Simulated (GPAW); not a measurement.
# Li K ELNES/XANES of LiTaO3 (R3c) from DFT, part 2 of 2

Aim: the near-edge shape at the Li K edge of LiTaO3 (R3c), and what the core hole does to it.

GPAW 26.7.0; X-ray absorption from dipole matrix elements to empty bands, plane-wave PAW LDA.

So far. Step 2 (The field without a hole): The mesh shows a gap of 3.74 eV, so the hole is first treated in a charged cell, without the excited electron. Step 3 (Spectrum without a core hole, Li atom 9): Main maxima below 24 eV (height): 1.8 eV (0.11), 9.3 eV (2.75) and 15.6 eV (1.45). A K edge sees empty p states on the absorber.

**5. Spectrum with FCH, Li atom 9**

The holes are 5.2 Å apart. In GPAW the data set carries the hole's charge, so charge=0 means a charged cell and charge=-1 a neutral one. The excited electron is left out and a uniform background balances the charge. After the field has converged, empty bands are computed with the density fixed and the dipole matrix elements are summed.

Input file xas.py:

```python
import numpy as np
from ase import Atoms
from ase.parallel import parprint, paropen
from gpaw import GPAW, PW, FermiDirac, Mixer, MixerDif, setup_paths
from gpaw.test import gen
setup_paths.insert(0, '.')
gen('Li', name='fch1s', xcname='LDA', corehole=(1, 0, 1), write_xml=True)
from gpaw.mpi import world
world.barrier()

atoms = Atoms('Ta2O6Li2',
    cell=[[2.577, 4.46349493, 0],
     [-2.577, 4.46349493, 0],
     [0, -2.97566329, 4.59433333]],
    scaled_positions=[[0.4991, 0.4991, 0.4973],
     [0.9991, 0.9991, 0.9973],
     [0.1363, 0.77357, 0.2906],
     [0.77357, 0.38073, 0.2906],
     [0.38073, 0.1363, 0.2906],
     [0.88073, 0.27357, 0.7906],
     [0.6363, 0.88073, 0.7906],
     [0.27357, 0.6363, 0.7906],
     [0.2192, 0.2192, 0.6576],
     [0.7192, 0.7192, 0.1576]],
    pbc=True)
atoms.calc = calc = GPAW(legacy_gpaw=True, mode=PW(500, force_complex_dtype=True), xc='LDA', setups={8: 'fch1s'},
    kpts={'size': (4, 4, 4), 'gamma': True}, occupations=FermiDirac(0.02),
    charge=0, mixer=Mixer(0.1, 5, 50), maxiter=150,
    convergence={'density': 0.0001, 'eigenstates': 1e-6}, txt='scf.txt')
energy = atoms.get_potential_energy() + calc.get_reference_energy()
ef = calc.get_fermi_level()
out = dict(energy=energy, fermi=ef, forces=atoms.get_forces().tolist())
parprint(f'all-electron energy {energy:.4f} eV, Fermi level {ef:.4f} eV')
ev = np.array([[calc.get_eigenvalues(k, s) for k in range(len(calc.get_ibz_k_points()))] for s in range(calc.get_number_of_spins())])
out['homo'], out['lumo'], out['counts'] = ev[ev < ef].max(), ev[ev > ef].min(), sorted(set((ev < ef).sum((0, 2)).tolist()))
out['filled'] = (ev[:, 0] < ef).sum(1).tolist()

from ase.units import Ha
from gpaw.xas import dipole_matrix_elements
nb = int(calc.get_number_of_electrons() / 2) + 76
top, nb = nb, nb + 8 + nb // 12
nscf = calc.fixed_density(kpts={'size': (5, 5, 5), 'gamma': True}, nbands=nb,
    convergence={'bands': top, 'eigenstates': 5e-3}, maxiter=60, txt='nscf.txt')
cell = atoms.cell.array
ops = [cell.T @ U.T @ np.linalg.inv(cell.T) for U in nscf.wfs.kd.symmetry.op_scc]
filled = [32]  # bands filled in the ground state, by spin
E = np.arange(-6, 34, 0.1)
fwhm = np.interp(E, [4, 25], [0.9, 3.5])
Y, X, zero, highest = 0, 0, 1e9, 1e9
for spin in range(nscf.get_number_of_spins()):
    wfs = nscf.wfs
    mine = wfs.bd.get_slice()  # this rank's bands
    A = dipole_matrix_elements(wfs.setups[8])
    eps = np.zeros((wfs.kd.nibzkpts, nb))
    d = np.zeros((3, A.shape[1], wfs.kd.nibzkpts, nb), complex)
    for kpt in wfs.kpt_u:
        if kpt.s == spin and 8 in kpt.P_ani:
            eps[kpt.k, mine] = kpt.eps_n * Ha
            d[:, :, kpt.k, mine] = (kpt.weight * wfs.nspins / 2) ** 0.5 * np.inner(A, kpt.P_ani[8])
    world.sum(eps)
    world.sum(d)
    T = np.einsum('amkn,bmkn->abkn', d, d.conj()).real
    T = sum(np.einsum('ai,ijkn,bj->abkn', R, T, R) for R in ops) / len(ops)
    empty = np.ones_like(eps, bool) & (np.arange(nb) >= filled[spin])
    zero, highest = min(zero, eps[empty].min()), min(highest, eps[:, top - 1].min())
    lines = [(eps, T, empty)] if spin == 0 else lines + [(eps, T, empty)]
for eps, T, empty in lines:
    f = np.einsum('aakn->akn', T).reshape(3, -1)
    x = eps.ravel() - zero
    w = np.interp(x, E, fwhm) / 2.35482
    g = np.exp(-0.5 * ((E[:, None] - x) / w) ** 2) / (w * (2 * np.pi) ** 0.5)
    Y = Y + (f * empty.ravel()) @ g.T
    X = X + (f * ~empty.ravel()) @ g.T
out.update(E=E.round(2).tolist(), xas=Y.tolist(), xes=X.tolist(), zero=zero, valid=highest - zero, nk=len(eps), nb=nb)
for i in range(0, len(E), 10):
    parprint(f'{E[i]:7.2f}', *(f'{v:10.3e}' for v in Y[:, i]))
import json
with paropen('out.json', 'w') as f:
    json.dump(out, f)
```

Run with:

```bash
OMP_NUM_THREADS=1 mpirun -n 4 gpaw python xas.py
```

Numbers of over 12 decimals in the logs are rounded to 6 here.

Log:

```text
Input parameters:
  convergence: {density: 0.0001,
                eigenstates: 1e-06}
  kpts: {gamma: True,
         size: (4, 4, 4)}
  maxiter: 150
  mixer: {backend: pulay,
          beta: 0.1,
          method: separate,
          nmaxold: 5,
          weight: 50}
  mode: {ecut: 500.0,
         force_complex_dtype: True,
         name: pw}
  occupations: {fixmagmom: False,
                name: fermi-dirac,
                width: 0.02}
  setups: {8: fch1s}

Initialize ...

[... PAW data sets ...]

Reference energy: -860343.916568  # eV

Spin-paired calculation

[... convergence settings ...]
Symmetries present (total): 1
  [... symmetry matrices ...]

64 k-points: 4 x 4 x 4 Monkhorst-Pack grid + [1/8,1/8,1/8]
36 k-points in the irreducible part of the Brillouin zone
       k-points in crystal coordinates                weights
   0:     0.00000000    0.00000000    0.00000000          1/64
   1:     0.00000000    0.00000000    0.25000000          2/64
   2:     0.00000000    0.00000000    0.50000000          1/64
   3:     0.00000000    0.25000000   -0.25000000          2/64
   4:     0.00000000    0.25000000    0.00000000          2/64
   5:     0.00000000    0.25000000    0.25000000          2/64
   6:     0.00000000    0.25000000    0.50000000          2/64
   7:     0.00000000    0.50000000    0.00000000          1/64
   8:     0.00000000    0.50000000    0.25000000          2/64
   9:     0.00000000    0.50000000    0.50000000          1/64
          ...
  35:     0.50000000    0.50000000    0.50000000          1/64

Wave functions: Plane wave expansion
  Cutoff energy: 500.000 eV
  Number of coefficients (min, max): 2669, 2702
  Pulay-stress correction: 0.000000 eV/Ang^3 (de/decut=0.000000)
  Using FFTW library
  Wavefunction extrapolation:
    Improved wavefunction reuse through dual PAW basis

Occupation numbers: Fermi-Dirac:
  width: 0.0200  # eV

Eigensolver
   Davidson(niter=2)

Densities:
  Coarse grid: 27*27*30 grid
  Fine grid: 54*54*60 grid
  Total Charge: 1.000000

Density mixing:
  Method: separate
  Backend: pulay
  Linear mixing parameter: 0.1
  old densities: 5
  Width of damping distribution: 1.1
  Damping of long wavelength oscillations: 50

[... Hamiltonian set-up ...]
Number of atoms: 10
Number of atomic orbitals: 58
Number of bands in calculation: 43
Number of valence electrons: 64
Bands to converge: occupied

... initialized

Initializing position-dependent things.

Density initialized from atomic densities
Creating initial wave functions:
  43 bands from LCAO basis set

               Ta

            O
                 O
          O  Ta
           Li  LO
         O
              O

Atomic positions and initial magnetic moments

Positions:
   0 Ta    -0.000000    2.975663    2.284762    ( 0.0000,  0.0000,  0.0000)
   1 Ta     0.000000    5.951327    4.581929    ( 0.0000,  0.0000,  0.0000)
   2 O     -1.642245    3.196472    1.335113    ( 0.0000,  0.0000,  0.0000)
   3 O      1.012349    4.287484    1.335113    ( 0.0000,  0.0000,  0.0000)
   4 O      0.629896    1.443033    1.335113    ( 0.0000,  0.0000,  0.0000)
   5 O      1.564651    2.799653    3.632280    ( 0.0000,  0.0000,  0.0000)
   6 O     -0.629896    4.418696    3.632280    ( 0.0000,  0.0000,  0.0000)
   7 O     -0.934755    1.708641    3.632280    ( 0.0000,  0.0000,  0.0000)
   8 Li    -0.000000   -0.000000    3.021234    ( 0.0000,  0.0000,  0.0000)
   9 Li    -0.000000    5.951327    0.724067    ( 0.0000,  0.0000,  0.0000)

Unit cell:
           periodic     x           y           z      points  spacing
  1. axis:    yes    2.577000    4.463495    0.000000    27     0.1573
  2. axis:    yes   -2.577000    4.463495    0.000000    27     0.1573
  3. axis:    yes    0.000000   -2.975663    4.594333    30     0.1531

  Lengths:   5.154000   5.154000   5.473799
  Angles:  118.085475 118.085475  60.000000

Effective grid spacing dv^(1/3) = 0.1691

iter:   1  -115.535426
iter:   2  -110.120178   -0.73  -0.88
iter:   3  -104.859808   -0.01  -0.99
iter:   4  -105.133691   -1.41  -1.35
iter:   5  -104.851946   -1.02  -1.38
iter:   6  -105.051779   -1.24  -2.12
iter:   7  -104.824441   -1.43  -1.79
iter:   8  -104.795315   -2.35  -2.06
iter:   9  -104.785577   -3.77  -2.40
iter:  10  -104.778814c  -3.29  -2.55
iter:  11  -104.778583c  -3.50  -2.97
iter:  12  -104.778428c  -4.67  -3.12
iter:  13  -104.778408c  -5.06  -3.41
iter:  14  -104.778405c  -5.08  -3.54
iter:  15  -104.778371c  -5.88  -3.65
iter:  16  -104.778368c  -6.33c -3.89
iter:  17  -104.778368c  -7.22c -4.41c

Converged after 17 iterations.

Dipole moment: (0.000001, -0.193230, 0.234781) |e|*Ang

Energy contributions relative to reference atoms: (reference = -860343.916568)

Kinetic:        +18.391489
Potential:      -53.274585
External:        +0.000000
XC:             -69.944808
Entropy (-ST):   -0.000000
Local:           +0.049536
SIC:             +0.000000
--------------------------
Free energy:   -104.778368
Extrapolated:  -104.778368

Showing only first 2 kpts
 Kpt  Band  Eigenvalues  Occupancy
  0    30      4.35309    2.00000
  0    31      4.35313    2.00000
  0    32      8.21701    0.00000
  0    33      8.21702    0.00000

  1    30      4.26453    2.00000
  1    31      4.38102    2.00000
  1    32      8.81600    0.00000
[...]
Fermi level: 5.73994

Gap: 3.836 eV
Transition (v -> c):
  (s=0, k=1, n=31, [0.00, 0.00, 0.25]) -> (s=0, k=0, n=32, [0.00, 0.00, 0.00])
Direct/indirect transitions are different
Direct gap: 3.864 eV
Transition at: (s=0, k=0, n=31, [0.00, 0.00, 0.00])

Forces in eV/Ang:
  0 Ta    0.00001   -0.00005   -0.74019
  1 Ta   -0.00001   -0.00002    0.83433
  2 O    -0.20345    0.62158    0.45967
  3 O     0.64005   -0.13457    0.45954
  4 O    -0.43659   -0.48687    0.45949
  5 O     0.75353    1.45607   -0.43741
  6 O    -1.63796   -0.07563   -0.43742
  7 O     0.88444   -1.38050   -0.43744
  8 Li   -0.00001   -0.00001   -0.26184
  9 Li    0.00002   -0.00001    0.09363
Scalar-relativistic atomic LDA calculation for Li (Lithium, Z=3)
Core hole in 1s state (1s occupation: 1.0)
300 radial gridpoints.
|------------------------------------------------|
|------------------------------------------------|
[... the atom generator's iteration count ...]

Energy contributions:
-------------------------
Kinetic:       +4.802428
XC:            -0.868730
Potential:     -8.792701
-------------------------
Total:         -4.859003

state      eigenvalue         ekin         rmax
-----------------------------------------------
1s^1.0 :    -3.111117     4.172383        0.342
2s^1.0 :    -0.451969     0.630045        2.146
2p^0.0 :    -0.373048     0.566752        1.896
-----------------------------------------------
(units: Bohr and Hartree)

Generating PAW setup
Kinetic energy of the core from tauc = 4.172937
Cutoffs:
rc(s)=2.000
rc(p)=2.000
rc(d)=2.000
rc(vbar)=1.800
rc(comp)=2.000
rc(nct)=2.000

Kinetic energy of the core states: 4.172383
Charge: 1.0
Core electrons: 1.0
Valence electrons: 1.0
Pseudo-core charge: 0.040575
Shape function alpha=2.500
Pseudo-electron charge 1.068451
state    eigenvalue         norm
--------------------------------
2s(1) :    -0.451969     1.027876
*s    :     0.548031
2p(0) :    -0.373048     0.945113
*p    :     0.626952
*d    :     0.000000
--------------------------------

Diagonalizing with gridspacing h=0.050

state   all-electron     PAW
-------------------------------
2s:      -0.451969    -0.451984
2p:      -0.373048    -0.373160
*d:                   -0.093511
*f:                   -0.020693
-------------------------------
all-electron energy -860448.6949 eV, Fermi level 5.7399 eV
[...]
31.00  1.239e-03  1.239e-03  1.500e-03
  32.00  1.313e-03  1.312e-03  1.482e-03
  33.00  1.361e-03  1.361e-03  1.441e-03
```

Elapsed: 80 s, on 4 MPI ranks of Intel Xeon Platinum 8488C (Sapphire Rapids), shared host; peak memory 0.43 GiB; 5.3 min of CPU time.

The Li K spectrum, Li atom 9, full core hole (charged cell) (energy from the lowest empty level; intensity scaled to a mean of 1 over the first 20 eV; polarised curves are means over the symmetry-equivalent atoms):

```csv
E (eV),isotropic,ε ⊥ c,ε ∥ c
-2.0,0.00,0.00,0.00
-0.5,0.01,0.01,0.01
1.0,0.21,0.22,0.19
2.5,0.23,0.20,0.29
4.0,2.24,1.28,4.16
5.5,3.47,4.22,1.98
7.0,1.77,2.26,0.78
8.5,0.72,0.76,0.64
10.0,0.47,0.52,0.38
11.5,0.86,0.87,0.82
13.0,0.79,0.76,0.86
14.5,0.68,0.76,0.52
16.0,0.56,0.59,0.51
17.5,0.41,0.36,0.50
19.0,0.35,0.33,0.39
20.5,0.38,0.40,0.35
22.0,0.40,0.41,0.38
23.5,0.38,0.36,0.42
25.0,0.36,0.31,0.45
26.5,0.37,0.29,0.52
28.0,0.39,0.30,0.57
29.5,0.41,0.35,0.52
31.0,0.42,0.40,0.48
```

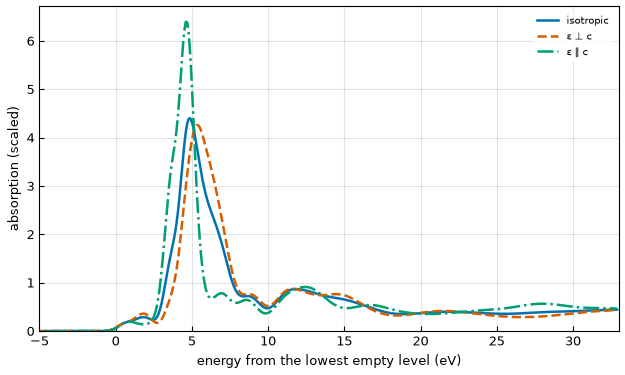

The Li K edge, Li atom 9, full core hole (charged cell): main maxima at 4.9 and 11.8 eV.

Main maxima below 24 eV (height): 4.9 eV (4.40) and 11.8 eV (0.87). 

The hole costs E(hole) − E(ground) = 49.72 eV, and the lowest empty level of the hole cell on the spectrum's mesh lies at 8.22 eV, which puts the zero at 57.94 eV. One term is added: -3.34 eV, since the hole is spin-paired here and a spin-polarised one costs that much less in the free atom (computed apart). The photon energy is then 54.60 eV. The tabulated edge of the element is 54.7 eV. The functional and the charged cell's background leave an error in such absolute values: in the free atom LDA prices this hole 1.0 eV below PBE (computed apart), and PBE is itself good to a few eV.

**6. What the core hole does**

Both curves are counted from their own zero, so only the shift of weight within the empty states shows.

```csv
E (eV),no hole,FCH
-2.0,0.00,0.00
-1.0,0.00,0.00
0.0,0.02,0.07
1.0,0.08,0.21
2.0,0.11,0.28
3.0,0.01,0.56
4.0,0.13,2.24
5.0,0.43,4.33
6.0,0.67,2.73
7.0,1.08,1.77
8.0,1.48,0.78
9.0,2.61,0.69
10.0,2.23,0.47
11.0,1.09,0.76
12.0,1.12,0.87
13.0,1.28,0.79
14.0,1.33,0.71
15.0,1.42,0.65
16.0,1.43,0.56
17.0,1.27,0.46
18.0,1.02,0.37
19.0,0.79,0.35
20.0,0.64,0.37
21.0,0.57,0.39
22.0,0.57,0.40
23.0,0.58,0.39
24.0,0.56,0.37
25.0,0.52,0.36
26.0,0.48,0.36
27.0,0.44,0.37
28.0,0.42,0.39
29.0,0.40,0.40
30.0,0.39,0.41
31.0,0.38,0.42
32.0,0.37,0.44
```

With each curve scaled to its own mean, the area from −2 to 6 eV with the hole is 9.2 against 1.1, and the centre of weight from −1 to 20 eV moves by -3.9 eV: the hole pulls the absorber's empty states down.

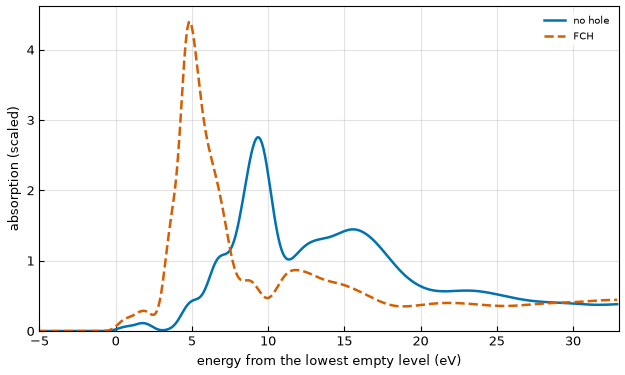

The Li K edge with and without the core hole, each from its own zero; the highest intensity below 16 eV lies at 4.9 eV with the hole.

**7. Summary of results**

```json
{"absorber and edge": "Li K, atom 9 of the ground-state input (counted from 1)", "surroundings": "3 O at 2.04 Å and 3 O at 2.31 Å (strongly distorted octahedral, site symmetry 3)", "highest intensity below 16 eV": "4.9 eV above the zero, height 4.40", "photon energy of the zero, with the added terms": "54.6 eV (raw 57.9 eV; LDA puts this hole about 1 eV below PBE, itself good to a few eV)"}
```

**Reading.** The Li K edge of atom 9, with 3 O at 2.04 Å and 3 O at 2.31 Å (strongly distorted octahedral, site symmetry 3), has its highest intensity of the first 16 eV at 4.9 eV above the zero, near 60 eV in photon energy (LDA puts this hole about 1 eV below PBE, itself good to a few eV), 4.4 times the mean level of the first 20 eV (Gaussian full width 0.9 eV up to 4 eV, rising linearly to 3.5 eV at 25 eV). With each curve scaled to its own mean, the area from −2 to 6 eV with the hole is 9.2 against 1.1, and the centre of weight from −1 to 20 eV moves by -3.9 eV: the hole pulls the absorber's empty states down. At the Li K edge of atom 9 polarisation matters most near 4.5 eV, where the curves differ by 3.5 on this scale. The holes are only 5.2 Å apart, so the shape is probably not converged with cell size; no larger cell was run here. The mesh is coarse (0.30 Å⁻¹ between points), so small maxima may be mesh ripples. The structure is a published determination, not relaxed.

[Banner, clock and machine lines of the logs are left out without a mark of their own.]

[Logs are printed without paths, hosts, clocks, repeated set-up lines and the standing remarks that a program may print on its own settings, such as how far it seeks lower states.]

[Hosts, paths, dates, database ids (printed as entryN), source tags and the programs' standing remarks are cut or masked in the printed files.]

[Lists of maxima count a maximum above −3 eV only where it reaches 4 % of the highest in the window and stands out from its surroundings by 2 % of it (1.5 % where it reaches 55 %); shoulders and weaker maxima are passed over, and of the rest the first, up to two pre-edge ones and the few strongest are named.]
